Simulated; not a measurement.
# Run report: GdAl, single-point calculation

System: GdAl (Pm-3m, 2 atoms in the cell).
Method: DFT, LDA, PAW with the program's default frozen-core files, scalar-relativistic.

The structure derives from a Materials Project entry. It belongs to a series of runs on one base structure; here: spiral at q = 0, PAW files. Figures and captions count atoms from 1; the log counts them from 0 in places.

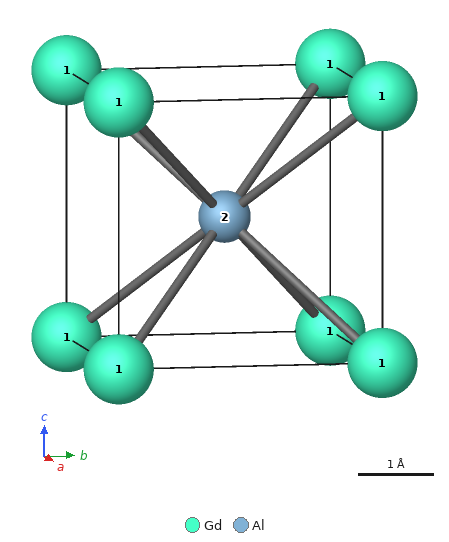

*The input geometry (ball-and-stick view of the cell of the calculation, seen slightly off an axis; atoms are numbered from 1 in the order of the input). An atom can appear more than once, as a periodic image.*

**Input**
```yaml
crystal:
  lattice:
    - [3.62796413, 0.0, 0.0]
    - [0.0, 3.62796413, 0.0]
    - [0.0, 0.0, 3.62796413]
  atoms:
    - { symbol: Gd, position: [0.0, 0.0, 0.0], spin: 7.0, spin_axis: [1.0, 0.0, 0.0] }
    - { symbol: Al, position: [0.5, 0.5, 0.5] }
magnetization:
  noncollinear: true
  spin_spiral: { q: [0.0, 0.0, 0.0] }
kpoints:
  mp_grid: { grid: [10, 10, 10] }
scf:
  occupations: { method: fermi_dirac, width: 0.05 }
hamiltonian:
  xc: lda
  pseudopotentials: { kind: paw }
output:
  eigenvalues: false
```

Machine: 2 threads of Arm Neoverse V2, 24 GiB of memory available, shared host.

Run as:
```bash
dft run input.yaml --threads 2 --pin off --max-ram 5120MiB --backend cpu --events-out ev --progress --plain --runs-dir out
```

**What the program printed**
```
settings of this run that can trade accuracy for cost: output.eigenvalues: false. Do not mix this run's numbers with those of runs without the same settings; the input reference describes each key
band count auto-derived: 34, from the close of a first SCF at 30 (N_el = 21.0; filled up to band 21; 30 by the electrons, moments and atoms)
Engine: dft, aarch64-unknown-linux-gnu
Pseudopotentials: kind: paw
Pseudopotential: Gd, paw, valence charge 18, recommended cutoff 420 eV (normal), Gd.paw
Pseudopotential: Al, paw, valence charge 3, recommended cutoff 420 eV (normal), Al.paw
Functional definition: SPW92
  exchange = slater_x
  correlation = pw_c
Crystal: 2 atoms, lattice volume = 47.752 Å³
Basis set: ecut = 420 eV, 925 PW (Γ)
Bands: 30, of which v1, the nominal top of the filled ones, is band 21 counted from 1 (20 counted from 0)
Symmetry: 48 space group operations
k-points: 56 of 1000
Spin spiral: q = (0, 0, 0) of the reciprocal vectors; moments are told in the frame that turns with it, a site's in that at the site
Non-local potential: Gd, projectors of the file, l = 0: 3, l = 1: 2, l = 2: 2, l = 3: 3
Non-local potential: Al, projectors of the file, l = 0: 2, l = 1: 2, l = 2: 1
PAW form: soft (Blöchl's): semilocal exchange-correlation on the pseudo side does not see the compensation charge
PAW frozen core: Gd, regenerated for the run's functional, and the local potential with it (the file was generated under x = pbe(κ = 0.804, μ = 0.2195149727645171), c = pbe(β = 0.06672455060314922))
PAW frozen core: Al, regenerated for the run's functional, and the local potential with it (the file was generated under x = pbe(κ = 0.804, μ = 0.2195149727645171), c = pbe(β = 0.06672455060314922))
PAW one-centre angular grid: Gd, 590 points (default); XC on 64 Gauss nodes
PAW one-centre angular grid: Al, 110 points (default); XC on 64 Gauss nodes
Initial density: superposition of atomic densities (chi_scale 0.1, normalization cell)
Starting moments: Σ|m| = 7 μB on 1 of 2 sites
Initial wavefunctions: pseudopotential atomic-orbital guess
Functional: x = slater, c = lda
SCF iter   1: F=—  HF=-9638.288778 eV  |F-HF|=—  |Δ(HF+E_count)|=         —  Δρ=4.30e-1  dr2=1.48e0  dr2_m=2.03e1  ethr=3.10e-3  |M|=7.38e0 ∫|m|=7.41e0 μB  |m|>n=0.0e0 m-floor=0.0e0 τ_xc=2.0e-31  β_m=1.00  ⟨swp⟩=6.0  Hψ=6835  notcnv=0
preconditioner: auto → none  [metal: Δε(μ)=0.003 eV  Ē_g=9.056 eV  σ=0.050 eV  W_gap=0.01  n_scr=6 (ndim 8)  ℏωp=23.4 eV  f_vac=0.000  D(μ)=1.39/eV (n_scr^D=6)]
SCF iter   2: F=—  HF=-9635.536788 eV  |F-HF|=—  |Δ(HF+E_count)|=    2.75e0  Δρ=1.38e-1  dr2=9.19e0  dr2_m=1.46e0  ethr=3.10e-3  |M|=6.07e0 ∫|m|=6.07e0 μB  |m|>n=5.1e-5 m-floor=0.0e0 τ_xc=4.7e-27  β_m=0.30  ⟨swp⟩=3.2  Hψ=4305  notcnv=0  defer=7
SCF iter   3: F=—  HF=-9638.263010 eV  |F-HF|=—  |Δ(HF+E_count)|=    2.73e0  Δρ=7.79e-2  dr2=7.46e-1  dr2_m=6.65e-1  ethr=3.10e-3  |M|=7.11e0 ∫|m|=7.19e0 μB  |m|>n=0.0e0 m-floor=0.0e0 τ_xc=1.0e-24  β_m=1.00  ⟨swp⟩=4.3  Hψ=4086  notcnv=0  defer=7
SCF iter   4: F=—  HF=-9638.664549 eV  |F-HF|=—  |Δ(HF+E_count)|=   4.02e-1  Δρ=1.98e-2  dr2=1.65e-1  dr2_m=2.28e-4  ethr=3.10e-3  |M|=7.06e0 ∫|m|=7.15e0 μB  |m|>n=0.0e0 m-floor=0.0e0 τ_xc=3.7e-24  β_m=0.30  ⟨swp⟩=2.4  Hψ=2638  notcnv=0
SCF iter   5: F=—  HF=-9639.593844 eV  |F-HF|=—  |Δ(HF+E_count)|=   9.29e-1  Δρ=1.44e-2  dr2=8.54e-2  dr2_m=1.09e-4  ethr=7.85e-4  |M|=7.06e0 ∫|m|=7.14e0 μB  |m|>n=0.0e0 m-floor=0.0e0 τ_xc=2.5e-24  β_m=0.30  ⟨swp⟩=2.0  Hψ=3272  notcnv=0
Mixer restart at iter 5: flushing history
spin-set hold released at iteration 5 (site moments contracting): the magnetisation degrees of freedom join the quasi-Newton model from the next iteration; the mixer history was flushed
SCF iter   6: F=—  HF=-9640.057925 eV  |F-HF|=—  |Δ(HF+E_count)|=   4.64e-1  Δρ=1.29e-2  dr2=6.94e-2  dr2_m=1.82e-2  ethr=4.06e-4  |M|=6.95e0 ∫|m|=7.02e0 μB  |m|>n=0.0e0 m-floor=0.0e0 τ_xc=1.9e-24  β_m=0.51  ⟨swp⟩=3.2  Hψ=4170  notcnv=0
SCF iter   7: F=—  HF=-9641.021709 eV  |F-HF|=—  |Δ(HF+E_count)|=   9.64e-1  Δρ=5.53e-2  dr2=1.57e0  dr2_m=1.09e-2  ethr=3.30e-4  |M|=7.11e0 ∫|m|=7.17e0 μB  |m|>n=0.0e0 m-floor=0.0e0 τ_xc=9.6e-25  β_m=0.38  ⟨swp⟩=6.0  Hψ=6932  notcnv=0  defer=2
SCF iter   8: F=—  HF=-9640.541742 eV  |F-HF|=—  |Δ(HF+E_count)|=   4.80e-1  Δρ=1.94e-2  dr2=1.74e-1  dr2_m=2.54e-2  ethr=3.30e-4  |M|=7.09e0 ∫|m|=7.17e0 μB  |m|>n=0.0e0 m-floor=0.0e0 τ_xc=6.7e-25  β_m=0.32  ⟨swp⟩=5.3  Hψ=5223  notcnv=0  defer=57
SCF iter   9: F=—  HF=-9640.521326 eV  |F-HF|=—  |Δ(HF+E_count)|=   2.04e-2  Δρ=1.19e-2  dr2=5.94e-2  dr2_m=1.55e-2  ethr=3.30e-4  |M|=7.07e0 ∫|m|=7.15e0 μB  |m|>n=0.0e0 m-floor=0.0e0 τ_xc=4.3e-25  β_m=0.66  ⟨swp⟩=4.2  Hψ=3647  notcnv=0
SCF iter  10: F=—  HF=-9640.511450 eV  |F-HF|=—  |Δ(HF+E_count)|=   9.88e-3  Δρ=4.27e-3  dr2=6.27e-3  dr2_m=1.99e-3  ethr=2.83e-4  |M|=7.05e0 ∫|m|=7.13e0 μB  |m|>n=0.0e0 m-floor=0.0e0 τ_xc=2.2e-24  β_m=0.71  ⟨swp⟩=3.9  Hψ=3295  notcnv=0
SCF iter  11: F=—  HF=-9640.510487 eV  |F-HF|=—  |Δ(HF+E_count)|=   9.63e-4  Δρ=1.00e-3  dr2=2.94e-4  dr2_m=1.10e-4  ethr=2.99e-5  |M|=7.04e0 ∫|m|=7.12e0 μB  |m|>n=0.0e0 m-floor=0.0e0 τ_xc=1.5e-24  β_m=0.85  ⟨swp⟩=3.1  Hψ=3339  notcnv=0
SCF iter  12: F=—  HF=-9640.510444 eV  |F-HF|=—  |Δ(HF+E_count)|=   4.31e-5  Δρ=3.25e-4  dr2=4.05e-5  dr2_m=1.15e-5  ethr=1.40e-6  |M|=7.04e0 ∫|m|=7.12e0 μB  |m|>n=0.0e0 m-floor=0.0e0 τ_xc=9.2e-25  β_m=0.78  ⟨swp⟩=2.5  Hψ=2462  notcnv=0  defer=1
SCF iter  13: F=—  HF=-9640.510439 eV  |F-HF|=—  |Δ(HF+E_count)|=   5.22e-6  Δρ=2.59e-5  dr2=2.15e-7  dr2_m=7.31e-8  ethr=1.93e-7  |M|=7.04e0 ∫|m|=7.12e0 μB  |m|>n=0.0e0 m-floor=0.0e0 τ_xc=8.8e-25  β_m=0.72  ⟨swp⟩=2.7  Hψ=2751  notcnv=0
SCF iter  14: F=-9640.510439 eV  HF=-9640.510439 eV  |F-HF|=2.84e-9  |Δ(HF+E_count)|=   5.95e-8  Δρ=3.84e-6  dr2=3.95e-9  dr2_m=1.61e-9  ethr=4.76e-10  |M|=7.04e0 ∫|m|=7.12e0 μB  |m|>n=0.0e0 m-floor=0.0e0 τ_xc=4.3e-25  ⟨swp⟩=3.4  Hψ=4291  notcnv=0
SCF 1, on 30 bands, converged in 14 iterations: F = -9640.510439 eV; the run's SCF on all bands comes behind
  greatest PAW one-centre occupation: 0.988 electrons in one spin orbital (limit 2), on the Gd atom at site 0 (counted from 0), in its partial waves of l = 0
The result of the SCF on 30 bands, without forces or a stress, told ahead of the SCF on all bands, whose result is the run's:
SCF converged after 14 iterations
Magnetization: |M| = 7.0374 μB,  M = (+7.0374, -0.0000, +0.0000) μB
Absolute magnetization: 7.1159 μB (∫|m|, with the PAW one-centre terms)
  site 0: m = (+6.9606, -0.0000, +0.0000) μB, |m| = 6.9606 μB  (R = 1.30 Å)
  site 1: m = (-0.0332, +0.0000, +0.0000) μB, |m| = 0.0332 μB  (R = 1.30 Å)
Free energy (F): -9640.510439 eV
Harris-Foulkes:  -9640.510439 eV  (|F-HF|=2.84e-9)
Internal energy: -9640.500501 eV  (E = F + TS)
E sigma→0 (E₀):  -9640.505470 eV
Entropy (-TS):   -0.009938 eV (-4.969 meV/atom)
Fermi energy:    10.851165 eV
--- Per-component energies (eV) ---
  E_band       = -31.890800
  E_kinetic    = 424.871818
  E_local      = -2367.036955  (includes V_loc(G=0)·N_el)
  E_nonlocal   = 309.310071
  E_hartree    = 998.077064
  E_xc         = -269.776692
  E_vxc        = -280.642323  (∫ρ·V_xc dr)
  E_paw        = -6690.373047  (= ΣΔE_a)
  E_vpaw       = -114.543685  (= ΣTr[D̂ρ^β])
  E_aug_tail   = -0.000004  (compensation charges beyond the density's cutoff)
  E_ewald      = -2046.907508
  E_core_change = 1.334750  (= ΣΔE_core)
  E_smearing   = -0.009938  (= −TS)
  E_closure    = 0.000000  (closes the sum)
  Σ components = -9640.510439   (vs F -9640.510439, Δ=0.00e0)
Bands: 34, of which v1, the nominal top of the filled ones, is band 21 counted from 1 (20 counted from 0)
Spin spiral: q = (0, 0, 0) of the reciprocal vectors; moments are told in the frame that turns with it, a site's in that at the site
Initial density: handed on by an earlier stage of this run
Starting moments: Σ|m| = 7 μB on 1 of 2 sites; this step starts from the density that it was given
iter 1 solved again at ethr=6.67e-9 eV; its pass at ethr=3.10e-3 eV (dr2=1.40e-6 eV) is discarded
SCF iter   1: F=—  HF=-9640.510439 eV  |F-HF|=—  |Δ(HF+E_count)|=         —  Δρ=3.95e-6  dr2=3.95e-9  dr2_m=1.71e-9  ethr=6.67e-9  |M|=7.04e0 ∫|m|=7.12e0 μB  |m|>n=0.0e0 m-floor=0.0e0 τ_xc=1.1e-24  β_m=0.30  ⟨swp⟩=4.5  Hψ=14882  notcnv=0
preconditioner: auto → none  [metal: Δε(μ)=0.040 eV  Ē_g=10.350 eV  σ=0.050 eV  W_gap=0.20  n_scr=6 (ndim 8)  ℏωp=23.4 eV  f_vac=0.000  D(μ)=1.22/eV (n_scr^D=6)]
SCF iter   2: F=-9640.510439 eV  HF=-9640.510439 eV  |F-HF|=1.73e-9  |Δ(HF+E_count)|=   3.54e-7  Δρ=1.88e-6  dr2=1.14e-9  dr2_m=3.86e-10  ethr=1.88e-11  |M|=7.04e0 ∫|m|=7.12e0 μB  |m|>n=0.0e0 m-floor=0.0e0 τ_xc=4.2e-25  ⟨swp⟩=3.5  Hψ=4655  notcnv=0
SCF 2 converged in 2 iterations: F = -9640.510439 eV  dr2 = 1.14e-9
```

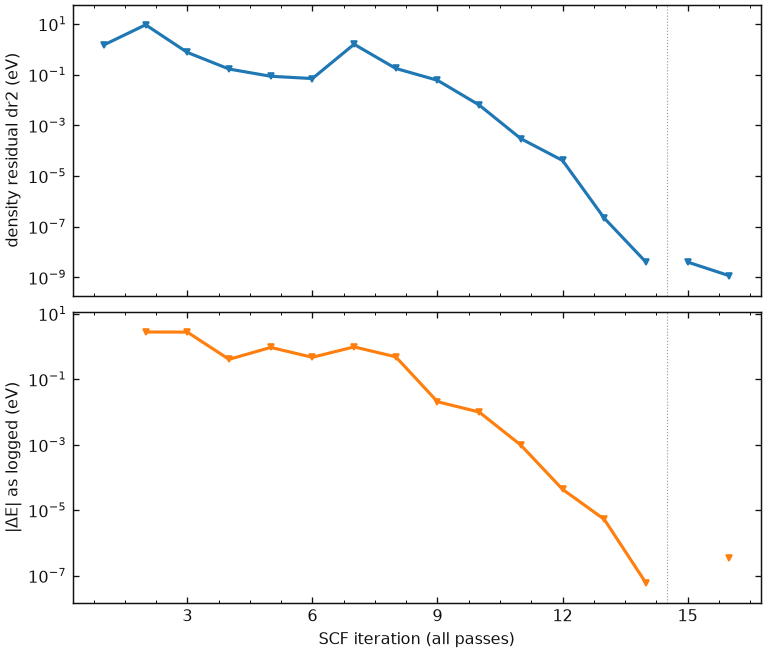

*Convergence of the self-consistent field: density residual dr2 and size of the energy change against the SCF iteration. The dotted line parts a first SCF on fewer bands from the closing SCF on all bands, which starts from the first one's density.*

The passes take 14 and 2 iterations.

```
SCF converged after 16 iterations (14 of them on 30 bands)
Magnetization: |M| = 7.0374 μB,  M = (+7.0374, -0.0000, +0.0000) μB
Absolute magnetization: 7.1160 μB (∫|m|, with the PAW one-centre terms)
  site 0: m = (+6.9606, -0.0000, +0.0000) μB, |m| = 6.9606 μB  (R = 1.30 Å)
  site 1: m = (-0.0332, +0.0000, +0.0000) μB, |m| = 0.0332 μB  (R = 1.30 Å)
Free energy (F): -9640.510439 eV
Harris-Foulkes:  -9640.510439 eV  (|F-HF|=1.73e-9)
Internal energy: -9640.500502 eV  (E = F + TS)
E sigma→0 (E₀):  -9640.505470 eV
Entropy (-TS):   -0.009937 eV (-4.968 meV/atom)
Fermi energy:    10.851194 eV
--- Per-component energies (eV) ---
  E_band       = -31.889590
  E_kinetic    = 424.871722
  E_local      = -2367.031227  (includes V_loc(G=0)·N_el)
  E_nonlocal   = 309.309046
  E_hartree    = 998.072400
  E_xc         = -269.776798
  E_vxc        = -280.642467  (∫ρ·V_xc dr)
  E_paw        = -6690.372885  (= ΣΔE_a)
  E_vpaw       = -114.543470  (= ΣTr[D̂ρ^β])
  E_aug_tail   = -0.000004  (compensation charges beyond the density's cutoff)
  E_ewald      = -2046.907508
  E_core_change = 1.334750  (= ΣΔE_core)
  E_smearing   = -0.009937  (= −TS)
  E_closure    = 0.000000  (closes the sum)
  Σ components = -9640.510439   (vs F -9640.510439, Δ=0.00e0)
settings of this run that can trade accuracy for cost: output.eigenvalues: false. Do not mix this run's numbers with those of runs without the same settings; the input reference describes each key
```

**Results in brief**

- outcome: converged
- space group (tolerance 0.01 Å): Pm-3m (221)
- electrons treated: 21
- free energy: −9640.5104 eV
- Fermi energy: 10.851 eV
- net moment of the cell: 7.04 μB
- integrated absolute moment: 7.12 μB
- wall time: 20 s (CPU time 39 s)
- peak memory: 0.45 GiB
